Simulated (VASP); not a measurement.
# Atoms in Cu₃Sn

Cu₃Sn in the orthorhombic space group Pmmn; a = 4.215 Å, b = 5.398 Å and c = 4.709 Å. Cell and atoms were relaxed with LDA in VASP.

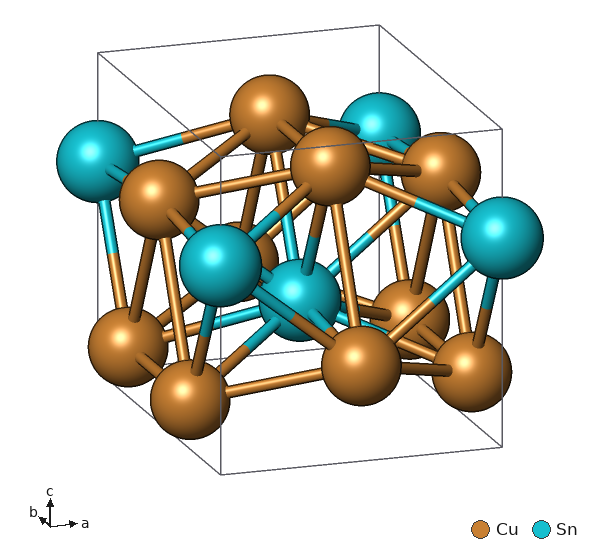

An atom on a face belongs half to this cell, one on an edge a quarter and one at a corner an eighth, since the neighbouring cells share it. That gives:

| element | place | drawn | share of each | atoms |
| --- | --- | --- | --- | --- |
| Cu | on a face | 8 | 1/2 | 4 |
| Cu | inside | 2 | 1 | 2 |
| Sn | on an edge | 4 | 1/4 | 1 |
| Sn | inside | 1 | 1 | 1 |

So the cell holds 6 Cu and 2 Sn, which is two formula units of Cu₃Sn.

Its volume is 107.15 Å³ and the atoms in it weigh 618.70 u, so the density is 618.70 × 1.6605 / 107.15 = 9.59 g/cm³.

The relaxed cell's volume is 4.7 % smaller than the measured one.

The run (VASP, cell relaxation, LDA, Cu3Sn, 8 atoms, k-mesh 6×5×6, cutoff 520 eV) took 4.7 min on 8 MPI ranks of Intel Xeon 6975P-C (Granite Rapids), shared host.
